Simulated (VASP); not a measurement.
# Sb2Se3 (Antimonselite): structure and properties in VASP

Aim: relax Sb2Se3 (Antimonselite) with LDA, compute its properties on that cell and hold them against experiment. The steps: full relaxation (LDA), second relaxation, density, ELF and potential (LDA), bands along the symmetry lines (LDA), density of states (LDA), optical spectrum (LDA) and band structure (TB-mBJ). The start is a cell from a database of measured crystal structures.

Calculated with VASP 6.6.1; LDA; plane waves and PAW (Sb, Se), in the first sound run; inputs show where later runs differ.

The experiments to compare with:

For Sb2Se3, orthorhombic (single crystal; values given with literature citations), “Excitonic and electronic transitions in Me–Sb2Se3 structures” (2020, pmc:7372245) quotes earlier work: lattice constant a (a, Pnma setting) 11.6901 Å [Value carries literature citations although described as XRD result; measurement …]; lattice constant c (c, Pnma setting) 11.4894 Å [Value carries literature citations although described as XRD result; measurement …].

### 1. Set-up

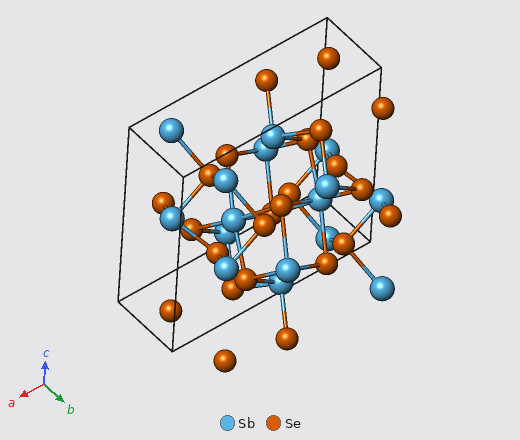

Start, viewed from a free direction; antimony blue, selenium orange. 1×2×1 cells are drawn. Bonds to atoms that aren't drawn are left out.

### 2. Full relaxation (LDA)

Properties are meant for the cell that this level of theory prefers, so cell and atoms are relaxed first (ISIF = 3) until forces and stress are small; EDIFFG sets the threshold. LDA, the lowest rung, knows the local density alone.

The input, INCAR:

```
SYSTEM = Sb2Se3
PREC = Accurate
ENCUT = 400
EDIFF = 1E-06
NELM = 100
ISMEAR = 0
SIGMA = 0.05
LREAL = .FALSE.
ALGO = Normal
GGA = CA
NBANDS = 76
LORBIT = 11
LWAVE = .FALSE.
LCHARG = .FALSE.
KPAR = 2
NCORE = 4
IBRION = 2
NSW = 60
ISIF = 3
EDIFFG = -0.01
```

The input, POSCAR:

```
Sb2Se3
1.0
   11.7940000000      0.0000000000      0.0000000000
    0.0000000000      3.9860000000      0.0000000000
    0.0000000000      0.0000000000     11.6480000000
Sb Se
8 12
Direct
    0.5304000000      0.2500000000      0.1721000000
    0.9696000000      0.7500000000      0.6721000000
    0.0304000000      0.2500000000      0.3279000000
    0.4696000000      0.7500000000      0.8279000000
    0.6475000000      0.7500000000      0.4604000000
    0.8525000000      0.2500000000      0.9604000000
    0.1475000000      0.7500000000      0.0396000000
    0.3525000000      0.2500000000      0.5396000000
    0.6289000000      0.7500000000      0.0553000000
    0.8711000000      0.2500000000      0.5553000000
    0.1289000000      0.7500000000      0.4447000000
    0.3711000000      0.2500000000      0.9447000000
    0.7141000000      0.2500000000      0.3051000000
    0.7859000000      0.7500000000      0.8051000000
    0.2141000000      0.2500000000      0.1949000000
    0.2859000000      0.7500000000      0.6949000000
    0.4464000000      0.7500000000      0.3713000000
    0.0536000000      0.2500000000      0.8713000000
    0.9464000000      0.7500000000      0.1287000000
    0.5536000000      0.2500000000      0.6287000000
```

The input, KPOINTS:

```
Automatic mesh
0
Gamma
2 6 2
0 0 0
```

PAW data sets: Sb and Se (LDA family, release 64).

On the command line:

```
> mpirun -np 8 vasp_std
```

Log:

```text
[banner, memory and clock lines left out]
running    8 mpi-ranks, on    1 nodes
 distrk:  each k-point on    4 cores,    2 groups
 distr:  one band on    4 cores,    1 groups

 POSCAR found type information on POSCAR SbSe
 POSCAR found :  2 types and      20 ions
|                                                                             |
|               ----> ADVICE to this user running VASP <----                  |
|                                                                             |
|     You have a (more or less) 'large supercell' and for larger cells it     |
|     might be more efficient to use real-space projection operators.         |
|     Therefore, try LREAL= Auto in the INCAR file.                           |
|     Mind: For very accurate calculation, you might also keep the            |
|     reciprocal projection scheme (i.e. LREAL=.FALSE.).                      |
|                                                                             |

 LDA part: xc-table for (Slater(with rela. corr.)+CA(PZ))
 , standard interpolation
 POSCAR, INCAR and KPOINTS ok, starting setup
 FFT: planning ... GRIDC
 FFT: planning ... GRID_SOFT
 FFT: planning ... GRID
 WAVECAR not read
 entering main loop
       N       E                     dE             d eps       ncg     rms          rms(c)
DAV:   1     0.595812454162E+03    0.59581E+03   -0.35285E+04  2432   0.988E+02
DAV:   2    -0.256706893736E+02   -0.62148E+03   -0.59100E+03  2964   0.190E+02
DAV:   3    -0.937838080325E+02   -0.68113E+02   -0.66630E+02  2920   0.700E+01
DAV:   4    -0.954996525493E+02   -0.17158E+01   -0.16961E+01  3040   0.114E+01
DAV:   5    -0.955434438894E+02   -0.43791E-01   -0.43694E-01  3040   0.175E+00    0.127E+01
DAV:   6    -0.932117810170E+02    0.23317E+01   -0.39733E+00  2676   0.529E+00    0.861E+00
DAV:   7    -0.931335175361E+02    0.78263E-01   -0.12832E+00  2912   0.266E+00    0.255E+00
DAV:   8    -0.931053127982E+02    0.28205E-01   -0.76029E-02  2868   0.833E-01    0.110E+00
DAV:   9    -0.931018093153E+02    0.35035E-02   -0.17539E-02  2904   0.404E-01    0.202E-01
DAV:  10    -0.931017715891E+02    0.37726E-04   -0.13429E-03  2916   0.129E-01    0.969E-02
DAV:  11    -0.931017859245E+02   -0.14335E-04   -0.29220E-04  3128   0.453E-02    0.442E-02
DAV:  12    -0.931017920898E+02   -0.61653E-05   -0.35765E-05  3020   0.221E-02    0.151E-02
DAV:  13    -0.931017957262E+02   -0.36364E-05   -0.10155E-05  2800   0.104E-02    0.917E-03
DAV:  14    -0.931017955601E+02    0.16613E-06   -0.13629E-06  1696   0.353E-03
   1 F= -.93101796E+02 E0= -.93101796E+02  d E =-.931018E+02
 curvature:   0.00 expect dE= 0.000E+00 dE for cont linesearch  0.000E+00
 trial: gam= 0.00000 g(F)=  0.195E-01 g(S)=  0.255E+00 ort = 0.000E+00 (trialstep = 0.100E+01)
 search vector abs. value=  0.275E+00
 bond charge predicted
       N       E                     dE             d eps       ncg     rms          rms(c)
DAV:   1    -0.937071600982E+02   -0.60536E+00   -0.12732E+01  2532   0.918E+00    0.398E+00
DAV:   2    -0.933285099965E+02    0.37865E+00   -0.77380E-01  2588   0.238E+00    0.158E+00
DAV:   3    -0.932277028133E+02    0.10081E+00   -0.28321E-01  2672   0.123E+00    0.556E-01
DAV:   4    -0.932169054865E+02    0.10797E-01   -0.11751E-02  2928   0.351E-01    0.351E-01
DAV:   5    -0.932139684091E+02    0.29371E-02   -0.64039E-03  2732   0.195E-01    0.187E-01
DAV:   6    -0.932139427261E+02    0.25683E-04   -0.35199E-04  2896   0.533E-02    0.698E-02
DAV:   7    -0.932139015954E+02    0.41131E-04   -0.12823E-04  2772   0.287E-02    0.183E-02
DAV:   8    -0.932139007801E+02    0.81530E-06   -0.10200E-05  2792   0.995E-03    0.697E-03
DAV:   9    -0.932139008178E+02   -0.37709E-07   -0.17056E-06  1528   0.340E-03
   2 F= -.93213901E+02 E0= -.93213901E+02  d E =-.112105E+00
[... from here on, the cycles between the ionic steps are left out ...]
   3 F= -.93218738E+02 E0= -.93218738E+02  d E =-.116943E+00
   4 F= -.93297275E+02 E0= -.93297275E+02  d E =-.785366E-01
   5 F= -.93320157E+02 E0= -.93320157E+02  d E =-.101419E+00
   6 F= -.93351971E+02 E0= -.93351971E+02  d E =-.318144E-01
   7 F= -.93357477E+02 E0= -.93357477E+02  d E =-.373196E-01
   8 F= -.93371128E+02 E0= -.93371128E+02  d E =-.136509E-01
   9 F= -.93371677E+02 E0= -.93371677E+02  d E =-.142002E-01
  10 F= -.93376525E+02 E0= -.93376525E+02  d E =-.484823E-02
  11 F= -.93377444E+02 E0= -.93377444E+02  d E =-.576747E-02
  12 F= -.93380345E+02 E0= -.93380345E+02  d E =-.290084E-02
  13 F= -.93382546E+02 E0= -.93382546E+02  d E =-.510180E-02
  14 F= -.93384637E+02 E0= -.93384637E+02  d E =-.209112E-02
  15 F= -.93385142E+02 E0= -.93385142E+02  d E =-.259577E-02
  16 F= -.93386211E+02 E0= -.93386211E+02  d E =-.106915E-02
  17 F= -.93386225E+02 E0= -.93386225E+02  d E =-.108304E-02
  18 F= -.93386850E+02 E0= -.93386850E+02  d E =-.624749E-03
  19 F= -.93387187E+02 E0= -.93387187E+02  d E =-.961792E-03
  20 F= -.93387763E+02 E0= -.93387763E+02  d E =-.576641E-03
  21 F= -.93388212E+02 E0= -.93388212E+02  d E =-.102528E-02
  22 F= -.93388442E+02 E0= -.93388442E+02  d E =-.229574E-03
  23 F= -.93388444E+02 E0= -.93388444E+02  d E =-.231942E-03
  24 F= -.93388707E+02 E0= -.93388707E+02  d E =-.262732E-03
  25 F= -.93388798E+02 E0= -.93388798E+02  d E =-.353957E-03
 curvature:  -3.91 expect dE=-0.339E-03 dE for cont linesearch -0.689E-08
 trial: gam= 0.14926 g(F)=  0.854E-04 g(S)=  0.138E-05 ort = 0.147E-05 (trialstep = 0.128E+01)
 search vector abs. value=  0.114E-03
 bond charge predicted
       N       E                     dE             d eps       ncg     rms          rms(c)
DAV:   1    -0.933888463675E+02   -0.47912E-04   -0.68815E-03  2432   0.220E-01    0.361E-02
DAV:   2    -0.933888872357E+02   -0.40868E-04   -0.49878E-04  2960   0.563E-02    0.119E-02
DAV:   3    -0.933888854519E+02    0.17838E-05   -0.79786E-06  2976   0.878E-03    0.870E-03
DAV:   4    -0.933888844597E+02    0.99217E-06   -0.15535E-06  1568   0.374E-03
  26 F= -.93388884E+02 E0= -.93388884E+02  d E =-.864866E-04
 trial-energy change:   -0.000086  1 .order   -0.000087   -0.000111   -0.000063
 step:   2.9390(harm=  2.9390)  dis= 0.00215  next Energy=   -93.388926 (dE=-0.128E-03)
 reached required accuracy - stopping structural energy minimisation
```

Elapsed: 8.4 min, on 8 MPI ranks of Intel Xeon 6975P-C (Granite Rapids), shared host; peak memory 2.1 GiB.

The logs omit lines about the potential files and the build; timing stands in the text.

OUTCAR, selected parts (step 2):

```text
ion  position               nearest neighbor table
   1  0.530  0.250  0.172-  13 2.66   9 2.68   9 2.68  17 3.22  17 3.22  12 3.25
   2  0.970  0.750  0.672-  14 2.66  10 2.68  10 2.68  18 3.22  18 3.22  11 3.25
   3  0.030  0.250  0.328-  15 2.66  11 2.68  11 2.68  19 3.22  19 3.22  10 3.25
   4  0.470  0.750  0.828-  16 2.66  12 2.68  12 2.68  20 3.22  20 3.22   9 3.25
   5  0.648  0.750  0.460-  17 2.59  13 2.80  13 2.80  20 3.01  20 3.01
   6  0.852  0.250  0.960-  18 2.59  14 2.80  14 2.80  19 3.01  19 3.01
   7  0.148  0.750  0.040-  19 2.59  15 2.80  15 2.80  18 3.01  18 3.01
   8  0.352  0.250  0.540-  20 2.59  16 2.80  16 2.80  17 3.01  17 3.01
   9  0.629  0.750  0.055-   1 2.68   1 2.68   4 3.25
  10  0.871  0.250  0.555-   2 2.68   2 2.68   3 3.25
  11  0.129  0.750  0.445-   3 2.68   3 2.68   2 3.25
  12  0.371  0.250  0.945-   4 2.68   4 2.68   1 3.25
  13  0.714  0.250  0.305-   1 2.66   5 2.80   5 2.80
  14  0.786  0.750  0.805-   2 2.66   6 2.80   6 2.80
  15  0.214  0.250  0.195-   3 2.66   7 2.80   7 2.80
  16  0.286  0.750  0.695-   4 2.66   8 2.80   8 2.80
  17  0.446  0.750  0.371-   5 2.59   8 3.01   8 3.01   1 3.22   1 3.22
  18  0.054  0.250  0.871-   6 2.59   7 3.01   7 3.01   2 3.22   2 3.22
  19  0.946  0.750  0.129-   7 2.59   6 3.01   6 3.01   3 3.22   3 3.22
  20  0.554  0.250  0.629-   8 2.59   5 3.01   5 3.01   4 3.22   4 3.22

  LATTYP: Found a simple orthorhombic cell.
 ALAT       =     3.9860000000
 B/A-ratio  =     2.9222277973
 C/A-ratio  =     2.9588559960

 Subroutine GETGRP returns: Found  8 space group operations
 (whereof  2 operations were pure point group operations)

The static configuration has the point symmetry S_2 .
 The point group associated with its full space group is D_2h.

 Found     16 irreducible k-points:

   k-points           NKPTS =     16   k-points in BZ     NKDIM =     16   number of bands    NBANDS=     76

   dimension x,y,z NGX =    80 NGY =   28 NGZ =   80
   dimension x,y,z NGXF=   160 NGYF=   56 NGZF=  160

   ENCUT  =  400.0 eV  29.40 Ry    5.42 a.u.  19.23  6.50 18.99*2*pi/ulx,y,z

   NELECT =     112.0000    total number of electrons

 k-points in reciprocal lattice and weights: Automatic mesh
   0.00000000  0.00000000  0.00000000       0.042
   0.50000000  0.00000000  0.00000000       0.042
   0.00000000  0.16666667  0.00000000       0.083
   0.50000000  0.16666667  0.00000000       0.083
   0.00000000  0.33333333  0.00000000       0.083
   0.50000000  0.33333333  0.00000000       0.083
   0.00000000  0.50000000  0.00000000       0.042
   0.50000000  0.50000000  0.00000000       0.042
   0.00000000  0.00000000  0.50000000       0.042
[...]
0.00000000  0.50000000  0.50000000       0.042
   0.50000000  0.50000000  0.50000000       0.042

 average (electrostatic) potential at core
       1 -88.5802       2 -88.5802       3 -88.5802       4 -88.5802       5 -88.5778
       6 -88.5778       7 -88.5778       8 -88.5778       9 -58.7928      10 -58.7928
      11 -58.7928      12 -58.7928      13 -58.8851      14 -58.8851      15 -58.8851
      16 -58.8851      17 -58.8571      18 -58.8571      19 -58.8571      20 -58.8571

 E-fermi :   5.5130

 k-point     1 :       0.0000    0.0000    0.0000
  band No.  band energies     occupation
    ...
     52       4.6278      2.00000
     53       4.7846      2.00000
     54       5.1077      2.00000
     55       5.1629      2.00000
     56       5.1876      2.00000
     57       6.1527      0.00000
     58       6.4217      0.00000
     59       6.4765      0.00000
     60       6.7400      0.00000
     61       6.9935      0.00000
    ...

 k-point     2 :       0.5000    0.0000    0.0000
  band No.  band energies     occupation
    ...
     52       4.6434      2.00000
     53       4.9989      2.00000
     54       4.9989      2.00000
     55       5.2686      2.00000
     56       5.2686      2.00000
     57       6.2996      0.00000
     58       6.2996      0.00000
     59       6.4787      0.00000
     60       6.4787      0.00000
     61       7.0314      0.00000
    ...

 k-point     3 :       0.0000    0.1667    0.0000
  band No.  band energies     occupation
    ...
     52       4.5876      2.00000
     53       4.7570      2.00000
     54       4.9145      2.00000
     55       5.0621      2.00000
     56       5.1116      2.00000
     57       6.1733      0.00000
     58       6.2816      0.00000
     59       6.8278      0.00000
     60       6.9713      0.00000
     61       7.2864      0.00000
    ...

  Total       -0.0066483      0.0045276     -0.0367575      0.0000000     -0.0000000      0.0000000
  in kB       -0.0208104      0.0141724     -0.1150580      0.0000000     -0.0000000      0.0000000
  external PRESSURE =      -0.0405653 kB  Pullay stress =       0.0000000 kB

  energy-cutoff  :      400.00
  volume of cell :      511.85
      direct lattice vectors                 reciprocal lattice vectors
    11.551512534  0.000000000  0.000000000     0.086568750  0.000000000  0.000000000
     0.000000000  3.957971563  0.000000000     0.000000000  0.252654670 -0.000000000
     0.000000000  0.000000000 11.195107853     0.000000000 -0.000000000  0.089324731

 POSITION                                       TOTAL-FORCE (eV/Angst)
 -----------------------------------------------------------------------------------
      5.99316      0.98949      1.91993         0.001708      0.000000      0.001105
     11.33411      2.96848      7.51748        -0.001708      0.000000      0.001105
      0.21741      0.98949      3.67762         0.001708     -0.000000     -0.001105
      5.55835      2.96848      9.27518        -0.001708     -0.000000     -0.001105
      7.54631      2.96848      5.17171        -0.002101     -0.000000     -0.000390
      9.78096      0.98949     10.76926         0.002101     -0.000000     -0.000390
      1.77056      2.96848      0.42585        -0.002101      0.000000      0.000390
      4.00520      0.98949      6.02340         0.002101      0.000000      0.000390
      7.27307      2.96848      0.59726         0.000523      0.000000      0.005582
     10.05420      0.98949      6.19482        -0.000523      0.000000      0.005582
      1.49731      2.96848      5.00029         0.000523     -0.000000     -0.005582
      4.27845      0.98949     10.59784        -0.000523     -0.000000     -0.005582
      8.28138      0.98949      3.37872        -0.001905     -0.000000     -0.005164
      9.04589      2.96848      8.97628         0.001905     -0.000000     -0.005164
      2.50563      0.98949      2.21883        -0.001905      0.000000      0.005164
      3.27013      2.96848      7.81638         0.001905      0.000000      0.005164
      5.14306      2.96848      4.10920        -0.001238     -0.000000     -0.008391
      0.63269      0.98949      9.70675         0.001238     -0.000000     -0.008391
     10.91882      2.96848      1.48835        -0.001238      0.000000      0.008391
      6.40845      0.98949      7.08591         0.001238      0.000000      0.008391
 -----------------------------------------------------------------------------------
    total drift:                                0.000000      0.000000     -0.000000

  FREE ENERGIE OF THE ION-ELECTRON SYSTEM (eV)
  ---------------------------------------------------
  free  energy   TOTEN  =       -93.3888844597 eV

  energy  without entropy=      -93.3888844597  energy(sigma->0) =      -93.38888446

 reached required accuracy - stopping structural energy minimisation

 total charge
# of ion       s       p       d       tot
------------------------------------------
    1        1.306   0.947   0.069   2.323
    2        1.306   0.947   0.069   2.323
    3        1.306   0.947   0.069   2.323
    4        1.306   0.947   0.069   2.323
    5        1.300   0.957   0.068   2.326
    6        1.300   0.957   0.068   2.326
    7        1.300   0.957   0.068   2.326
    8        1.300   0.957   0.068   2.326
    9        1.490   2.290   0.031   3.811
   10        1.490   2.290   0.031   3.811
   11        1.490   2.290   0.031   3.811
   12        1.490   2.290   0.031   3.811
   13        1.493   2.279   0.033   3.805
   14        1.493   2.279   0.033   3.805
   15        1.493   2.279   0.033   3.805
   16        1.493   2.279   0.033   3.805
   17        1.490   2.289   0.032   3.811
   18        1.490   2.289   0.032   3.811
   19        1.490   2.289   0.032   3.811
   20        1.490   2.289   0.032   3.811
--------------------------------------------------
tot         28.320  35.055   0.931  64.305

[... 3 further parts left out ...]
```

The gap is read on the k-mesh alone, so it is an upper bound where the band edges lie off the mesh. The run keeps the 8 symmetry operations of its start, so it cannot find a distortion of lower symmetry.

[end of part 1 of 5]

[Lines on the potential files, build, host, timing and source positions are cut from VASP's logs without a mark.]

[Logs are printed without paths, hosts, clocks, repeated set-up lines and the standing remarks that a program may print on its own settings, such as how far it seeks lower states.]

[Hosts, paths, dates, database ids (printed as entryN), source tags and the programs' standing remarks are cut or masked in the printed files.]

[A measured line is paired with the nearest computed mode of its activity, which favours agreement.]

[In band tables of VASP the shares of atoms and orbitals are scaled to a sum of 1 inside the atoms' spheres.]
